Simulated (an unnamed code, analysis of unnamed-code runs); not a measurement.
# A hop of H in Ga2S3 (Cc), charge +1, part 2 of 2

Aim: the barrier of one jump in Ga2S3 (Cc) at charge +1: H turning about S. The model is a cell of 20 host atoms with 1 H put in; H is the atom that moves.

unnamed code; plane-wave PAW DFT, PBEsol; relaxation of all atoms of a defect supercell at fixed charge in a uniform background.

So far: Starting point; Relaxation of the start point, charge +1.

## 3. Relaxation of the end point, charge +1

The end point is relaxed in the same cell and settings, so that the two energies compare. Atoms more than 3.2 Å from the middle of the hop start where the first relaxation left them, the nearer ones on or close to their ideal places, with small random displacements.

Contents of qp1_c20k8s.end/input.yaml:

```yaml
crystal:
  lattice:
    - [11.12258966, 0.0, -0.00846553]
    - [0.0, 6.39364799, 0.0]
    - [-3.60433981, 0.0, 6.00532893]
  atoms:
    - { symbol: Ga, position: [0.29732169, 0.56677801, 0.38064436] }
    - { symbol: Ga, position: [0.80113623, 0.07238971, 0.3818641] }
    - { symbol: Ga, position: [0.29202229, 0.4259376, 0.87495262] }
    - { symbol: Ga, position: [0.80245314, 0.92923515, 0.88485659] }
    - { symbol: Ga, position: [0.45640197, 0.09672304, 0.3715721] }
    - { symbol: Ga, position: [0.95284502, 0.5986706, 0.36972675] }
    - { symbol: Ga, position: [0.46028207, 0.89648042, 0.88334412] }
    - { symbol: Ga, position: [0.95545833, 0.40004765, 0.87018683] }
    - { symbol: S, position: [0.15617117, 0.40063168, 0.48917362] }
    - { symbol: S, position: [0.66240318, 0.90766186, 0.49638226] }
    - { symbol: S, position: [0.15687277, 0.60115927, 0.98664654] }
    - { symbol: S, position: [0.65932971, 0.09627017, 0.99486085] }
    - { symbol: S, position: [0.32184563, 0.92841821, 0.49627286] }
    - { symbol: S, position: [0.82033093, 0.42001712, 0.48594825] }
    - { symbol: S, position: [0.32385784, 0.07686471, 0.99511462] }
    - { symbol: S, position: [0.8225601, 0.58367265, 0.98680666] }
    - { symbol: S, position: [0.50338656, 0.58665389, 0.01711302] }
    - { symbol: S, position: [1.00734927, 0.08298928, 0.01334931] }
    - { symbol: S, position: [0.50338656, 0.41334611, 0.51711302] }
    - { symbol: S, position: [1.00561776, 0.91645852, 0.51154947] }
    - { symbol: H, position: [0.621331, 0.47624, 0.691002] }
total_charge: 1
basis:
  ecutwfc: 420
  xc_grid: 2
hamiltonian:
  xc: pbesol
kpoints:
  mp_grid: { grid: [2, 2, 2], shift: [0.5, 0.5, 0.5] }
scf:
  occupations: { method: fixed }
  max_iter: 120
output:
  forces: true
relax:
  f_tol: 0.02
  max_steps: 70
  random_displacement: { amplitude: 0.01, seed: 6237 }
```

On the command line:

```console
dft run input.yaml --threads 32 --pin off --max-ram 84787MiB --backend cuda --events-out ev --progress --plain --runs-dir out --max-vram 78GiB
```

Numbers of over 12 decimals in the logs are rounded to 6 here.

What it wrote:

```text
[...]
Crystal: 21 atoms, lattice volume = 426.867 Å³
Basis set: ecut = 420 eV, 8367 PW (Γ), exchange–correlation on 150×90×96 points (8 copies of the dense FFT grid, shifted against one another)
Bands: 109, of which v1, the nominal top of the filled ones, is band 88 counted from 1 (87 counted from 0)
Symmetry: 1 space group operations
k-points: 4 of 8 (time reversal used)
[...]
SCF iter   1: F=—  HF=-40599.624771 eV  |F-HF|=—  |Δ(HF+E_count)|=         —  Δρ=1.67e-2  dr2=1.36e0  ethr=1.77e-3  ⟨swp⟩=5.0  Hψ=1316  notcnv=0  defer=74
[...]
SCF iter   2: F=—  HF=-40599.180402 eV  |F-HF|=—  |Δ(HF+E_count)|=   4.44e-1  Δρ=4.24e-3  dr2=1.04e-1  ethr=7.74e-4  ⟨swp⟩=3.0  Hψ=834  notcnv=0  defer=74
[...]
- { symbol: Ga, position: [0.298140, 0.428751, 0.876539] }
    - { symbol: Ga, position: [0.808535, 0.932012, 0.886225] }
    - { symbol: Ga, position: [0.464651, 0.088136, 0.378535] }
    - { symbol: Ga, position: [0.958790, 0.601586, 0.370937] }
    - { symbol: Ga, position: [0.466389, 0.899403, 0.884697] }
    - { symbol: Ga, position: [0.961544, 0.402843, 0.871536] }
    - { symbol: S, position: [0.162292, 0.403684, 0.490649] }
    - { symbol: S, position: [0.668512, 0.910097, 0.497787] }
    - { symbol: S, position: [0.162958, 0.603940, 0.988077] }
    - { symbol: S, position: [0.666230, 0.092566, 0.995104] }
    - { symbol: S, position: [0.327938, 0.931301, 0.497731] }
    - { symbol: S, position: [0.826369, 0.422873, 0.487237] }
    - { symbol: S, position: [0.329988, 0.079714, 0.996546] }
    - { symbol: S, position: [0.827671, 0.582486, 0.986138] }
    - { symbol: S, position: [0.508869, 0.568389, 0.001706] }
    - { symbol: S, position: [1.013386, 0.085830, 0.014596] }
    - { symbol: S, position: [0.503238, 0.435859, 0.495342] }
    - { symbol: S, position: [1.011648, 0.919369, 0.512765] }
    - { symbol: H, position: [0.523875, 0.419239, 0.709620] }
[key lines of the parts left out:]
SCF converged after 5 iterations
Free energy (F): -40600.205924 eV
Fermi energy:    5.658194 eV
```

Run time: 4.2 s. Hardware: 1 × NVIDIA GB200 with 32 threads of Arm Neoverse V2, shared host; peak memory 1.1 GiB; 19 s of CPU time.

Relaxation path:

```
step  energy less that of the first step (eV)  largest force component (eV/Å)
   1                                   0.0000                          1.9991
   2                                  -0.5916                          0.6534
   3                                  -0.7853                          1.0668
   4                                  -0.9312                          0.4428
   5                                  -1.0175                          0.2693
   6                                  -1.0635                          0.1139
   7                                  -1.0907                          0.1274
   8                                  -1.0951                          0.0675
   9                                  -1.0961                          0.0295
  10                                  -1.0962                          0.0067
```

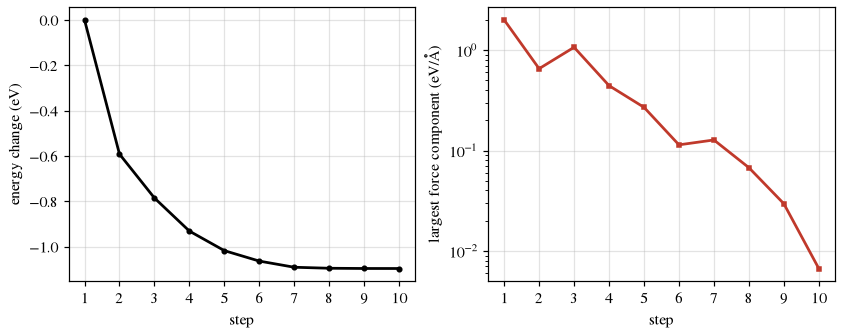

Energy and largest force along the relaxation.

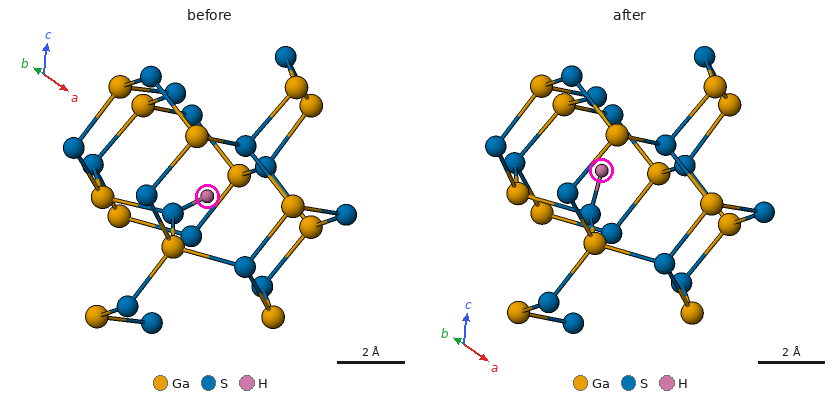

Before and after: the atoms that start within 5 Å of the centre. H21, which moves most, is ringed if it is among them.

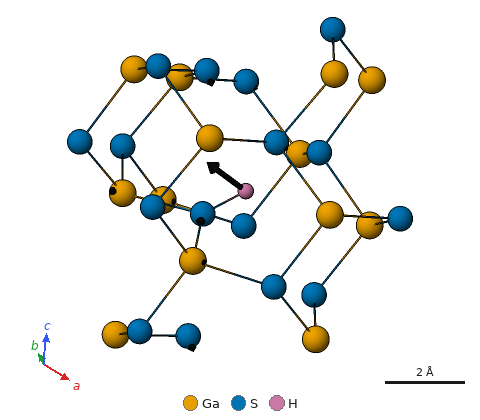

Displacements in the relaxation from the typed sites near the centre, scaled, the mean shift taken out; the longest in the cell stands for 1.21 Å.

The atoms that moved most (Å, from the sites as typed, ahead of the random displacement, the mean shift of all atoms taken out):

```
atom      dx      dy      dz  length
 H21  -1.153  -0.363   0.114   1.214
 S19   0.075   0.145  -0.130   0.209
 S17   0.115  -0.115  -0.091   0.187
 Ga1  -0.088   0.143  -0.067   0.181
 Ga5   0.065  -0.054   0.043   0.095
 S12   0.074  -0.022   0.003   0.078
  S9   0.061   0.021   0.010   0.065
 Ga7   0.061   0.020   0.009   0.065
```

Final coordinates:

```xyz
21
Lattice="11.1226 0.0000 -0.0085 0.0000 6.3936 0.0000 -3.6043 0.0000 6.0053" Properties=species:S:1:pos:R:3 pbc="T T T"
Ga    1.8489    3.7655    2.2155
Ga    7.5959    0.4807    2.2955
Ga    0.1567    2.7413    5.2614
Ga    5.7987    5.9590    5.3152
Ga    3.8038    0.5635    2.2693
Ga    9.3272    3.8463    2.2195
Ga    1.9987    5.7505    5.3090
Ga    7.5535    2.5756    5.2257
S     0.0366    2.5810    2.9451
S     5.6414    5.8188    2.9837
S    -1.7488    3.8614    5.9323
S     3.8235    0.5918    5.9703
S     1.8535    5.9544    2.9863
S     7.4352    2.7037    2.9190
S     0.0784    0.5097    5.9818
S     5.6515    3.7242    5.9151
S     5.6538    3.6341    0.0059
S    11.2189    0.5488    0.0791
S     3.8119    2.7867    2.9704
S     9.4040    5.8781    3.0708
H     3.2691    2.6805    4.2571
```

Neighbours of H21 at the end:

```
atom  distance (Å)
 S19         1.400
 S17         2.340
 Ga1         2.713
 S12         2.758
 Ga5         2.953
 S16         3.084
 Ga3         3.271
 Ga7         3.485
  S9         3.490
```

Read from the output:

```yaml
free_energy: -40600.2059 eV
r_m_s_move_of_the_farther_half_of_the_atoms: 0.06673 Å
largest_move_from_the_ideal_geometry_of_this_structure_a_common_shift_of_the_far_atoms_taken_out: 1.277 Å
```

The relaxation gained 1.096 eV and ended with a largest force component of 0.0067 eV/Å. The end lies within 1 meV of the start.

## 4. No path, charge +1

Analysis of the runs above: comparison of two relaxed ends, PBEsol.

It gives:

- outcome: both ends relax to one structure
- largest difference: 0.003742 Å
- energy difference: -2.95e-5 eV

## 5. Summary of results

| Property | Result |
| --- | --- |
| outcome | both ends relax to one structure |

**Reading.** Start and end relaxed into one structure, so no band was run. The largest move in the relaxations was 1.3 Å. This doesn't show that a second stable place is lacking: the end was set up from the relaxed start, and an atom can slide across on the way. What this leaves open: periodic copies of the defect are only 6.4 Å apart.

[Logs are printed without paths, hosts, clocks, repeated set-up lines and the standing remarks that a program may print on its own settings, such as how far it seeks lower states.]

[Hosts, paths, dates, database ids (printed as entryN), source tags and the programs' standing remarks are cut or masked in the printed files.]
